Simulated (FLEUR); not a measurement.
# Magnetic state of CaRhO3 from several starts, part 3 of 3

Aim: find out whether CaRhO3 carries moments, and which collinear order costs least.

FLEUR MaX-R8.1; PBE with U = 2 eV on Rh d; all-electron FLAPW, Dirac cores, scalar-relativistic bands.

So far, largest spin moment in the muffin-tin sphere (μB): step 2 (order 1, typed as ferro ++) 0.572; step 3 (start 2: antiferro +-) 0.546.

**5. Spin–orbit coupling, moments along [001]**

Level of this step: PBE with U = 2 eV on Rh d; all-electron FLAPW, Dirac cores, scalar-relativistic bands with spin-orbit coupling (FLEUR).

Spin–orbit coupling ties the spins to the lattice and lets orbital moments form.

A new self-consistent run of the start ferro ++, with the moments along z.

inp.xml reads:

```
<?xml version="1.0" encoding="UTF-8" standalone="no"?>
<fleurInput fleurInputVersion="0.39">
   <comment>
      CaRhO3
   </comment>
   <calculationSetup>
      <cutoffs Kmax="4.4" Gmax="13.2" GmaxXC="13.2" numbands="286"/>
      <scfLoop itmax="120" minDistance="0.0001" maxIterBroyd="15" imix="Anderson" alpha="0.05" precondParam="0.0" spinf="2.0" sdNocoIR="T"/>
      <coreElectrons ctail="T" frcor="F" kcrel="0" coretail_lmax="0"/>
      <xcFunctional name="pbe" relativisticCorrections="F"/>
      <magnetism jspins="2"/>
      <soc l_soc="T" theta="0.0" phi="0.0" spav="F"/>
      <expertModes spex="0" secvar="F"/>
      <geometryOptimization l_f="F" forcealpha="1.0" forcemix="BFGS" epsdisp="0.00001" epsforce="0.00001"/>
      <ldaU l_linMix="F" mixParam="0.05" spinf="1.0"/>
   </calculationSetup>
   <cell>
      <bzIntegration valenceElectrons="86.0" mode="hist" fermiSmearingEnergy="0.00183747">
         <kPointListSelection listName="default-1"/>
         <xi:include xmlns:xi="http://www.w3.org/2001/XInclude" href="kpts.xml"> </xi:include>
      </bzIntegration>
      <xi:include xmlns:xi="http://www.w3.org/2001/XInclude" href="sym.xml"> </xi:include>
      <bulkLattice scale="1.0">
         <bravaisMatrix>
            <row-1>    2.9414927139863130    -9.2614739162142943     0.0000000000000000</row-1>
            <row-2>    2.9414927139863130     9.2614739162142943     0.0000000000000000</row-2>
            <row-3>    0.0000000000000000     0.0000000000000000    13.7904390620822781</row-3>
         </bravaisMatrix>
      </bulkLattice>
   </cell>
   <atomSpecies>
      <species name="Calcium (Ca)" element="Ca" atomicNumber="20">
         <mtSphere radius="2.8" gridPoints="925" logIncrement="0.013"/>
         <atomicCutoffs lmax="10" lnonsphr="8"/>
         <electronConfig flipSpins="F">
            <coreConfig>(1s1/2) (2s1/2) (2p1/2) (2p3/2)</coreConfig>
            <valenceConfig>(3s1/2) (3p1/2) (3p3/2) (4s1/2)</valenceConfig>
         </electronConfig>
         <energyParameters s="4" p="4" d="3" f="4"/>
         <lo type="SCLO" l="0" n="3" eDeriv="0"/>
         <lo type="SCLO" l="1" n="3" eDeriv="0"/>
      </species>
      <species name="Rhodium (R1.002" element="Rh" atomicNumber="45">
         <mtSphere radius="2.32" gridPoints="767" logIncrement="0.017"/>
         <atomicCutoffs lmax="8" lnonsphr="6"/>
         <electronConfig flipSpins="F">
            <coreConfig>(1s1/2) (2s1/2) (2p1/2) (2p3/2) (3s1/2) (3p1/2) (3p3/2) (4s1/2) (3d3/2) (3d5/2)</coreConfig>
            <valenceConfig>(4p1/2) (4p3/2) (5s1/2) (4d3/2) (4d5/2)</valenceConfig>
            <stateOccupation state="(5s1/2)" spinUp="0.5" spinDown="0.5"/>
            <stateOccupation state="(4d3/2)" spinUp="1.6" spinDown="1.6"/>
            <stateOccupation state="(4d5/2)" spinUp="2.901" spinDown="1.899"/>
         </electronConfig>
         <energyParameters s="5" p="5" d="4" f="4"/>
         <ldaU l="2" U="2.0" J="0.0" l_amf="F"/>
         <lo type="SCLO" l="1" n="4" eDeriv="0"/>
      </species>
      <species name="Oxygen (O)" element="O" atomicNumber="8">
         <mtSphere radius="1.31" gridPoints="433" logIncrement="0.024"/>
         <atomicCutoffs lmax="6" lnonsphr="4"/>
         <electronConfig flipSpins="F">
            <coreConfig>(1s1/2)</coreConfig>
            <valenceConfig>(2s1/2) (2p1/2) (2p3/2)</valenceConfig>
            <stateOccupation state="(2p1/2)" spinUp="0.666667" spinDown="0.666667"/>
            <stateOccupation state="(2p3/2)" spinUp="1.333333" spinDown="1.333333"/>
         </electronConfig>
         <energyParameters s="2" p="2" d="3" f="4"/>
      </species>
   </atomSpecies>
   <atomGroups>
      <atomGroup species="Calcium (Ca)">
         <relPos label="                   1">-.2501629700 .2501629700 1.000/4.000</relPos>
         <relPos label="                   2">.2501629700 -.2501629700 -1.000/4.000</relPos>
         <force calculate="T" relaxXYZ="TTT"/>
      </atomGroup>
      <atomGroup species="Rhodium (R1.002">
         <relPos label="                   3">.0000000000 .0000000000 1.000/2.000</relPos>
         <relPos label="                   4">.0000000000 .0000000000 .0000000000</relPos>
         <force calculate="T" relaxXYZ="TTT"/>
      </atomGroup>
      <atomGroup species="Oxygen (O)">
         <relPos label="                   5">.0755089500 -.0755089500 1.000/4.000</relPos>
         <relPos label="                   6">-.0755089500 .0755089500 -1.000/4.000</relPos>
         <force calculate="T" relaxXYZ="TTT"/>
      </atomGroup>
      <atomGroup species="Oxygen (O)">
         <relPos label="                   7">.3734113300 -.3734113300 .4478044100</relPos>
         <relPos label="                   8">-.3734113300 .3734113300 -.4478044100</relPos>
         <relPos label="                   9">.3734113300 -.3734113300 .0521955900</relPos>
         <relPos label="                  10">-.3734113300 .3734113300 -.0521955900</relPos>
         <force calculate="T" relaxXYZ="TTT"/>
      </atomGroup>
   </atomGroups>
   <output dos="F" band="F" slice="F">
      <bandDOS minEnergy="-.5*Htr" maxEnergy="0.5*Htr" sigma="0.015" storeEVData="T"/>
      <plotting iplot="0" polar="F">
         <plot TwoD="T" vec1="  1.0  0.0  0.0" vec2="  0.0  1.0  0.0" vec3="  0.0  0.0  1.0" zero="  0.0  0.0  0.0" file="plot"/>
      </plotting>
      <moessbauerParams electricFieldGradient="F" isomerShift="F" coreHyperfine="F" valenceHyperfine="F"/>
   </output>
</fleurInput>
```

crystal.txt reads:

```
CaRhO3
&input film=F cartesian=F /
1.55657091030  -4.90096093590  0.00000000000
1.55657091030  4.90096093590  0.00000000000
0.00000000000  0.00000000000  7.29758608010
1.8897261246
1.0 1.0 1.0

10
20 0.74983703000  0.25016297000  0.25000000000
20 0.25016297000  0.74983703000  0.75000000000
45 0.00000000000  0.00000000000  0.50000000000 : 1.002
45 0.00000000000  0.00000000000  0.00000000000 : 1.002
8 0.07550895000  0.92449105000  0.25000000000
8 0.92449105000  0.07550895000  0.75000000000
8 0.37341133000  0.62658867000  0.44780441000
8 0.62658867000  0.37341133000  0.55219559000
8 0.37341133000  0.62658867000  0.05219559000
8 0.62658867000  0.37341133000  0.94780441000

&soc 0.0000000 0.0000000 /
&kpt div1=8 div2=8 div3=4 gamma=T /
```

Started as:

```sh
$ OMP_NUM_THREADS=1 inpgen -f crystal.txt > inpgen.log  # inp.xml is then edited as shown
$ OMP_NUM_THREADS=1 mpirun -n 8 fleur_MPI > fleur.log
```

Output:

```text
[banner, memory and clock lines left out]
Welcome to FLEUR        (www.flapw.de)
      MaX-Release 8.1          (www.max-centre.eu)

 ========== k-point set info ==========
 Selected k-point list: default-1
 k-point list type: mesh
 0 x 0 x 0
 Number of k points: 104

 [... set-up left out ...]
 no density matrix found ... skipping LDA+U
 Reset of history
 Iteration:     1   Distance:      36.08324188 me/bohr^3
 Iteration:     2   Distance:      30.53160212 me/bohr^3
 Iteration:     3   Distance:      25.37758492 me/bohr^3
 Iteration:     4   Distance:      14.25040972 me/bohr^3
 Iteration:     5   Distance:      16.58788758 me/bohr^3
 Iteration:     6   Distance:       5.23351145 me/bohr^3
 Iteration:     7   Distance:       4.34371675 me/bohr^3
 Iteration:     8   Distance:       2.09546100 me/bohr^3
 Iteration:     9   Distance:       1.88671702 me/bohr^3
 Iteration:    10   Distance:       0.81197860 me/bohr^3
 Iteration:    11   Distance:       0.71823730 me/bohr^3
 Iteration:    12   Distance:       0.47990690 me/bohr^3
 Iteration:    13   Distance:       0.22496798 me/bohr^3
 Iteration:    14   Distance:       0.14529225 me/bohr^3
[... lines left out ...]
 Iteration:    23   Distance:       0.00311829 me/bohr^3
 Iteration:    24   Distance:       0.00291059 me/bohr^3
 Iteration:    25   Distance:       0.00166780 me/bohr^3
 Iteration:    26   Distance:       0.00046990 me/bohr^3
 Iteration:    27   Distance:       0.00054935 me/bohr^3
 Iteration:    28   Distance:       0.00018313 me/bohr^3
 Iteration:    29   Distance:       0.00006047 me/bohr^3

 ********************************************************************
 Run finished successfully
 Stop message:
   all done
 ********************************************************************

--- out.xml (last complete iteration) ---
<iteration numberForCurrentRun="   29" overallNumber="   29">
         [... left out ...]
         <bandgap value="0.0000000000" units="eV"/>
         <sumValenceSingleParticleEnergies value="-7.4580097299" units="Htr"/>
         <FermiEnergy value="0.4804276979" units="Htr"/>
         [... left out ...]
         <magneticMomentsInMTSpheres units="muBohr">
            <globalMagMoment atomType="1" vec="0.00000   0.00000   0.01875"/>
            <globalMagMoment atomType="2" vec="0.00000   0.00000   0.57195"/>
            <globalMagMoment atomType="3" vec="0.00000   0.00000   0.12953"/>
            <globalMagMoment atomType="4" vec="0.00000   0.00000   0.08338"/>
         </magneticMomentsInMTSpheres>
         <orbitalMomentsInMTSpheres units="muBohr">
            <globalMagMoment atomType="1" vec="0.00000   0.00000  -0.00405"/>
            <globalMagMoment atomType="2" vec="0.00000   0.00000   0.16964"/>
            <globalMagMoment atomType="3" vec="0.00000   0.00000   0.02352"/>
            <globalMagMoment atomType="4" vec="0.00000   0.00000   0.00154"/>
         </orbitalMomentsInMTSpheres>
         [... left out ...]
         <totalEnergy value="   -11382.8268997954" units="Htr">
            <sumOfEigenvalues value="    -6692.0049103071">
               <coreElectrons value="-6684.5469005772"/>
               <valenceElectrons value="-7.4580097299"/>
            </sumOfEigenvalues>
         [... left out ...]
            <freeEnergy value="-11382.8277834333"/>
            <extrapolationTo0K value="-11382.8273416144"/>
         </totalEnergy>
         [... left out ...]
         <ldaUDensityMatrixConvergence>
            <distance spin="1" distance="0.000002"/>
            <distance spin="2" distance="0.000010"/>
         </ldaUDensityMatrixConvergence>
         <densityConvergence units="me/bohr^3">
            <chargeDensity spin="1" distance="0.0000262784"/>
            <chargeDensity spin="2" distance="0.0000464480"/>
            <overallChargeDensity distance="0.0000604720"/>
            <spinDensity distance="0.0000451563"/>
         </densityConvergence>
      </iteration>
```

Wall time 46 min (8 MPI ranks of Arm Neoverse V1, shared host); peak memory 3.7 GiB.

Spin moment in the muffin-tin sphere by atom:

```csv
atom,spin moment in the muffin-tin sphere (μB)
Ca1,0.019
Ca2,0.019
Rh3,0.572
Rh4,0.572
O5,0.130
O6,0.130
O7,0.083
O8,0.083
O9,0.083
O10,0.083
```

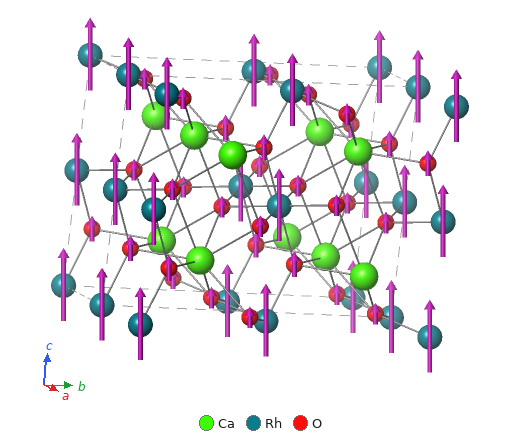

Spin moment in the muffin-tin sphere as arrows, the longest 0.572 μB. Up and down stand for the sign. Arrows give size and sign along the axis of quantisation, drawn up and down the page. Each arrow also spans its atom, so small moments look longer than they are. 2×1×1 conventional cells are drawn. Some periodic images of atoms are drawn too.

Read from the output:

```yaml
free_energy: -309742.5234 eV
program_s_band_gap_on_this_mesh_in_a_metal_only_a_level_spacing: 0 eV
magnetization: 1.988 μB
final_state: ferromagnetic
orbital_moment_along_the_spin: 0.1696 μB
```

Orbital moment in the sphere, along the spin axis by atom:

| atom | orbital moment in the sphere, along the spin axis (μB) |
| --- | --- |
| Ca1 | -0.004 |
| Ca2 | -0.004 |
| Rh3 | 0.170 |
| Rh4 | 0.170 |
| O5 | 0.024 |
| O6 | 0.024 |
| O7 | 0.002 |
| O8 | 0.002 |
| O9 | 0.002 |
| O10 | 0.002 |

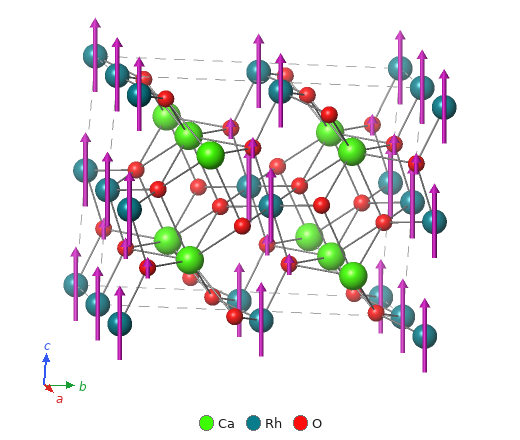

Orbital moment in the sphere, along the spin axis as arrows, the longest 0.170 μB. Up and down stand for the sign. Arrows give size and sign along the axis of quantisation, drawn up and down the page. Each arrow also spans its atom, so small moments look longer than they are. 2×1×1 conventional cells are drawn. Some periodic images of atoms are drawn too.

**6. Results**

| Quantity | Value |
| --- | --- |
| lowest state found | ferromagnetic (typed ferro ++) |
| largest site spin moment | 0.572 μB |
| next finished state | antiferromagnetic, 31.0 meV a seeded atom higher |
| orbital moment on the atom of largest spin, along its spin (spin–orbit run) | 0.170 μB |

In words: The lowest state found is ferromagnetic, reached from the start ferro ++, with moments up to 0.572 μB. The next finished state costs 31 meV a seeded atom. The orbital moment is parallel to the spin. Only 2 starts were tried; other patterns of signs, canted and longer-period orders were not.

[Logs and program files are shortened in this print: banners, set-up blocks, solver, clock and traceback lines can be left out without a mark of their own.]

[Logs are printed without paths, hosts, clocks, repeated set-up lines and the standing remarks that a program may print on its own settings, such as how far it seeks lower states.]

[Hosts, paths, dates, database ids (printed as entryN), source tags and the programs' standing remarks are cut or masked in the printed files.]

[Where a cell is said to come from a database of computed structures, the database is the Materials Project.]
